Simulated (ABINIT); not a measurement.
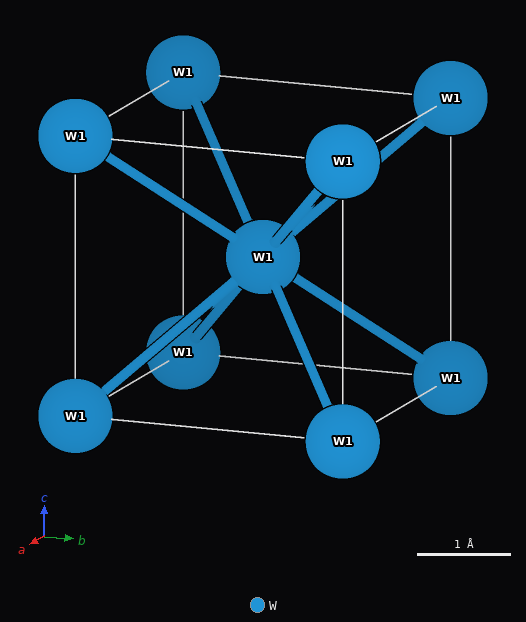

Figure 1. The input geometry (ball-and-stick view of the cell 2 times as large as that of the calculation, set on its symmetry axes, seen slightly off an axis; atoms are numbered from 1 in the order of the input). An atom can appear more than once, as a periodic image. Near neighbours in the periodic cell (some may lie outside the picture): W has 8 W at 2.71 Å.

## Run report: W, elastic calculation (part 1 of 2)

W (Im-3m, 1 atom in the cell), computed with Kohn-Sham DFT of a periodic cell, LDA, PseudoDojo NC SR LDA v0.4.1 standard, no spin polarisation (ABINIT 10.8.3).

The structure derives from an entry of the Crystallography Open Database.

The program's output:
```
.Version 10.8.3 of ABINIT
 DATASET    1 : space group Im -3 m (#229); Bravais cI (body-center cubic)
================================================================================
 Values of the parameters that define the memory need for DATASET  1.
     intxc =       0    ionmov =       0      iscf =       7    lmnmax =       8
     lnmax =       8     mgfft =      30  mpssoang =       4    mqgrid =    3001
     natom =       1  nloc_mem =       1    nspden =       1   nspinor =       1
    nsppol =       1      nsym =      48    n1xccc =    2501    ntypat =       1
    occopt =       7   xclevel =       1
       mpw =        1048          nfft =       27000          nkpt =         256
================================================================================
================================================================================

 DATASET    2 : space group Im -3 m (#229); Bravais cI (body-center cubic)
================================================================================
 Values of the parameters that define the memory need for DATASET  2 (RF).
     intxc =       0      iscf =       7    lmnmax =       8     lnmax =       8
     mgfft =      30  mpssoang =       4    mqgrid =    3001     natom =       1
  nloc_mem =       1    nspden =       1   nspinor =       1    nsppol =       1
      nsym =      48    n1xccc =    2501    ntypat =       1    occopt =       7
   xclevel =       1
      nfft =       27000          nkpt =        4004
================================================================================
================================================================================

--------------------------------------------------------------------------------
------------- Echo of variables that govern the present computation ------------
--------------------------------------------------------------------------------
 -outvars: echo values of preprocessed input variables --------
            acell      5.1257385414E+00  5.1257385414E+00  5.1257385414E+00 Bohr
              amu      1.83850000E+02
          chkprim           0
      chksymtnons           0
             ecut      3.50000000E+01 Hartree
           ecutsm      5.00000000E-01 Hartree
           getwfk1          0
           getwfk2          1
                       outvar_i_n : Printing only first  50 k-points.
              ixc           7
           jdtset        1    2
                       outvar_i_n : Printing only first  50 k-points.
           kptopt1          1
           kptopt2          2
         kptrlatt       20    0    0      0   20    0      0    0   20
          kptrlen      1.02514771E+02
            natom           1
            nband1         15
            nband2         15
           nbdbuf1          4
           nbdbuf2          2
           ndtset           2
            ngfft          30      30      30
             nkpt1        256
             nkpt2       4004
            nline1          6
            nline2          4
             nqpt1          0
             nqpt2          1
            nstep          80
             nsym          48
           ntypat           1
                       prtocc : prtvol=0, do not print more k-points.
                       prtocc : prtvol=0, do not print more k-points.
           occopt           7
        optdriver1          0
        optdriver2          1
           prtden           0
        prtebands           0
           prteig           0
            prtwf1          1
            prtwf2          0
           rfphon1          0
           rfphon2          1
           rfstrs1          0
           rfstrs2          3
            rprim     -5.7735026920E-01  5.7735026920E-01  5.7735026920E-01
                       5.7735026920E-01 -5.7735026920E-01  5.7735026920E-01
                       5.7735026920E-01  5.7735026920E-01 -5.7735026920E-01
          spgroup         229
           tolsym      1.00000000E-06
           tolvrs1     1.00000000E-15
           tolvrs2     1.00000000E-10
           tolwfr1     1.00000000E-14
           tolwfr2     0.00000000E+00
           tsmear      7.34986000E-03 Hartree
            typat      1
                       outvars : Printing only first  50 k-points.
            znucl       74.00000

================================================================================

 chkinp: Checking input parameters for consistency, jdtset=   1.

 chkinp: Checking input parameters for consistency, jdtset=   2.

================================================================================
== DATASET  1 ==================================================================

--- !DatasetInfo
iteration_state: {dtset: 1, }
dimensions: {natom: 1, nkpt: 256, mband: 15, nsppol: 1, nspinor: 1, nspden: 1, mpw: 1048, }
cutoff_energies: {ecut:  35.0, pawecutdg:  -1.0, }
electrons: {nelect:   1.40000000E+01, charge:   0.00000000E+00, occopt:   7.00000000E+00, tsmear:   7.34986000E-03, }
meta: {optdriver: 0, ionmov: 0, optcell: 0, iscf: 7, paral_kgb: 0, }
...

 Exchange-correlation functional for the present dataset will be:
  LDA: Perdew-Wang 92 LSD fit to Ceperley-Alder data - ixc=7
  J.P.Perdew and Y.Wang, PRB 45, 13244 (1992)

 Real(R)+Recip(G) space primitive vectors, cartesian coordinates (Bohr,Bohr^-1):
 R(1)= -2.9593465  2.9593465  2.9593465  G(1)=  0.0000000  0.1689562  0.1689562
 R(2)=  2.9593465 -2.9593465  2.9593465  G(2)=  0.1689562  0.0000000  0.1689562
 R(3)=  2.9593465  2.9593465 -2.9593465  G(3)=  0.1689562  0.1689562  0.0000000
 Unit cell volume ucvol=  1.0366865E+02 bohr^3
 Angles (23,13,12)=  1.09471221E+02  1.09471221E+02  1.09471221E+02 degrees

 getcut: wavevector=  0.0000  0.0000  0.0000  ngfft=  30  30  30
         ecut(hartree)=     35.000   => boxcut(ratio)=   2.19769

--- Pseudopotential description ------------------------------------------------
- pspini: atom type   1  psp file is ./W.upf
  74.00000  14.00000  180309                  znucl, zion, pspdat
12 -1012 3 -1 1380                            pspcod,pspxc,lmax,lloc,mmax
     nproj     2     2     2     2

   1.57865041E+02                                ecore*ucvol(ha*bohr**3)
--------------------------------------------------------------------------------

================================================================================

--- !BeginCycle
iteration_state: {dtset: 1, }
solver: {iscf: 7, nstep: 80, nline: 6, wfoptalg: 0, }
tolerances: {tolwfr: 1.00E-14, tolvrs: 1.00E-15, }
...

     iter   Etot(hartree)      deltaE(h)  residm     vres2
 ETOT  1  -75.898752325364    -7.590E+01 8.926E-02 2.929E+01
 ETOT  2  -75.924505612541    -2.575E-02 9.035E-06 3.142E+00
 ETOT  3  -75.925097112271    -5.915E-04 3.715E-05 1.761E-03
 ETOT  4  -75.925097566342    -4.541E-07 1.803E-07 8.157E-06
 ETOT  5  -75.925097567796    -1.453E-09 1.185E-10 4.737E-09
 ETOT  6  -75.925097567796    -2.842E-13 1.939E-13 4.299E-11
 ETOT  7  -75.925097567796     1.705E-13 9.959E-15 1.410E-12
 ETOT  8  -75.925097567798    -1.805E-12 9.813E-15 2.257E-14
 ETOT  9  -75.925097567796     1.066E-12 9.903E-15 1.173E-16

 At SCF step    9  max residual=  9.90E-15 < tolwfr=  1.00E-14 AND vres2   =  1.17E-16 < tolvrs=  1.00E-15 =>converged.

 Cartesian components of stress tensor (hartree/bohr^3)
  sigma(1 1)= -5.02577750E-06  sigma(3 2)=  0.00000000E+00
  sigma(2 2)= -5.02577750E-06  sigma(3 1)=  0.00000000E+00
  sigma(3 3)= -5.02577750E-06  sigma(2 1)=  0.00000000E+00

--- !ResultsGS
iteration_state: {dtset: 1, }
comment   : Summary of ground state results
lattice_vectors:
- [ -2.9593465,   2.9593465,   2.9593465, ]
- [  2.9593465,  -2.9593465,   2.9593465, ]
- [  2.9593465,   2.9593465,  -2.9593465, ]
lattice_lengths: [   5.12574,    5.12574,    5.12574, ]
lattice_angles: [109.471, 109.471, 109.471, ] # degrees, (23, 13, 12)
lattice_volume:   1.0366865E+02
convergence: {deltae:  1.066E-12, res2:  1.173E-16, residm:  9.903E-15, diffor: null, }
etotal    :  -7.59250976E+01
entropy   :   0.00000000E+00
fermie    :   7.37330965E-01
cartesian_stress_tensor: # hartree/bohr^3
- [ -5.02577750E-06,   0.00000000E+00,   0.00000000E+00, ]
- [  0.00000000E+00,  -5.02577750E-06,   0.00000000E+00, ]
- [  0.00000000E+00,   0.00000000E+00,  -5.02577750E-06, ]
pressure_GPa:   1.4786E-01
xred      :
- [  0.0000E+00,   0.0000E+00,   0.0000E+00,  W]
cartesian_forces: # hartree/bohr
- [ -0.00000000E+00,  -0.00000000E+00,  -0.00000000E+00, ]
force_length_stats: {min:   0.00000000E+00, max:   0.00000000E+00, mean:   0.00000000E+00, }
...

 Integrated electronic density in atomic spheres:
 ------------------------------------------------
 Atom  Sphere_radius  Integrated_density
    1        2.00000         10.23790714
================================================================================

 ----iterations are completed or convergence reached----

 Mean square residual over all n,k,spin=   16.650E-16; max=  99.025E-16
 reduced coordinates (array xred) for    1 atoms
       0.000000000000      0.000000000000      0.000000000000
 rms dE/dt=  0.0000E+00; max dE/dt=  0.0000E+00; dE/dt below (all hartree)
    1       0.000000000000      0.000000000000      0.000000000000

 cartesian coordinates (angstrom) at end:
    1      0.00000000000000     0.00000000000000     0.00000000000000

 cartesian forces (hartree/bohr) at end:
    1     -0.00000000000000    -0.00000000000000    -0.00000000000000
 frms,max,avg= 0.0000000E+00 0.0000000E+00   0.000E+00  0.000E+00  0.000E+00 h/b

 cartesian forces (eV/Angstrom) at end:
    1     -0.00000000000000    -0.00000000000000    -0.00000000000000
 frms,max,avg= 0.0000000E+00 0.0000000E+00   0.000E+00  0.000E+00  0.000E+00 e/A
 length scales=  5.125738541370  5.125738541370  5.125738541370 bohr
              =  2.712424023300  2.712424023300  2.712424023300 angstroms
 Fermi (or HOMO) energy (hartree) =   0.73733   Average Vxc (hartree)=  -0.53406
 Eigenvalues (hartree) for nkpt= 256  k points:
 kpt#   1, nband= 15, wtk=  0.00013, kpt=  0.0000  0.0000  0.0000 (reduced coord)
  -1.98876   -0.64726   -0.64726   -0.64726    0.37663    0.68735    0.68735    0.68735
   0.81875    0.81875    1.27488    1.27488    1.27488    1.74304    1.74304
      occupation numbers for kpt#   1
   2.00000    2.00000    2.00000    2.00000    2.00000    2.00000    2.00000    2.00000
   0.00000    0.00000    0.00000    0.00000    0.00000    0.00000    0.00000
 prteigrs : prtvol=0 or 1, do not print more k-points.

--- !EnergyTerms
iteration_state     : {dtset: 1, }
comment             : Components of total free energy in Hartree
kinetic             :  2.03837727696833E+01
hartree             :  7.81942547356537E+00
xc                  : -1.64948633709442E+01
Ewald energy        : -6.02573701378074E+01
psp_core            :  1.52278471032102E+00
local_psp           : -4.16410053379982E+01
non_local_psp       :  1.27424535040726E+01
internal            : -7.59248023891075E+01
'-kT*entropy'       : -2.95178688972247E-04
total_energy        : -7.59250975677965E+01
total_energy_eV     : -2.06602715568110E+03
band_energy         : -4.34638935780067E+00
...

 Cartesian components of stress tensor (hartree/bohr^3)
  sigma(1 1)= -5.02577750E-06  sigma(3 2)=  0.00000000E+00
  sigma(2 2)= -5.02577750E-06  sigma(3 1)=  0.00000000E+00
  sigma(3 3)= -5.02577750E-06  sigma(2 1)=  0.00000000E+00

-Cartesian components of stress tensor (GPa)         [Pressure=  1.4786E-01 GPa]
- sigma(1 1)= -1.47863479E-01  sigma(3 2)=  0.00000000E+00
- sigma(2 2)= -1.47863479E-01  sigma(3 1)=  0.00000000E+00
- sigma(3 3)= -1.47863479E-01  sigma(2 1)=  0.00000000E+00

================================================================================
== DATASET  2 ==================================================================

--- !DatasetInfo
iteration_state: {dtset: 2, }
dimensions: {natom: 1, nkpt: 4004, mband: 15, nsppol: 1, nspinor: 1, nspden: 1, mpw: 1055, }
cutoff_energies: {ecut:  35.0, pawecutdg:  -1.0, }
electrons: {nelect:   1.40000000E+01, charge:   0.00000000E+00, occopt:   7.00000000E+00, tsmear:   7.34986000E-03, }
meta: {optdriver: 1, rfphon: 1, rfstrs: 3, }
...

 mkfilename : getwfk/=0, take file _WFK from output of DATASET   1.

 Exchange-correlation functional for the present dataset will be:
  LDA: Perdew-Wang 92 LSD fit to Ceperley-Alder data - ixc=7
  J.P.Perdew and Y.Wang, PRB 45, 13244 (1992)

 Real(R)+Recip(G) space primitive vectors, cartesian coordinates (Bohr,Bohr^-1):
 R(1)= -2.9593465  2.9593465  2.9593465  G(1)=  0.0000000  0.1689562  0.1689562
 R(2)=  2.9593465 -2.9593465  2.9593465  G(2)=  0.1689562  0.0000000  0.1689562
 R(3)=  2.9593465  2.9593465 -2.9593465  G(3)=  0.1689562  0.1689562  0.0000000
 Unit cell volume ucvol=  1.0366865E+02 bohr^3
 Angles (23,13,12)=  1.09471221E+02  1.09471221E+02  1.09471221E+02 degrees
 setup1 : take into account q-point for computing boxcut.

 getcut: wavevector=  0.0000  0.0000  0.0000  ngfft=  30  30  30
         ecut(hartree)=     35.000   => boxcut(ratio)=   2.19769
--------------------------------------------------------------------------------

 symkchk : k-point set has full space-group symmetry.

 ==>  initialize data related to q vector <==

 The list of irreducible perturbations for this q vector is:
    1)    idir= 1    ipert=   1
    2)    idir= 1    ipert=   4
    3)    idir= 2    ipert=   4
    4)    idir= 3    ipert=   4
    5)    idir= 1    ipert=   5
    6)    idir= 2    ipert=   5
    7)    idir= 3    ipert=   5

================================================================================

 The perturbation idir=   2  ipert=   1 is
 symmetric of a previously calculated perturbation.
 So, its SCF calculation is not needed.

 The perturbation idir=   3  ipert=   1 is
 symmetric of a previously calculated perturbation.
 So, its SCF calculation is not needed.
```
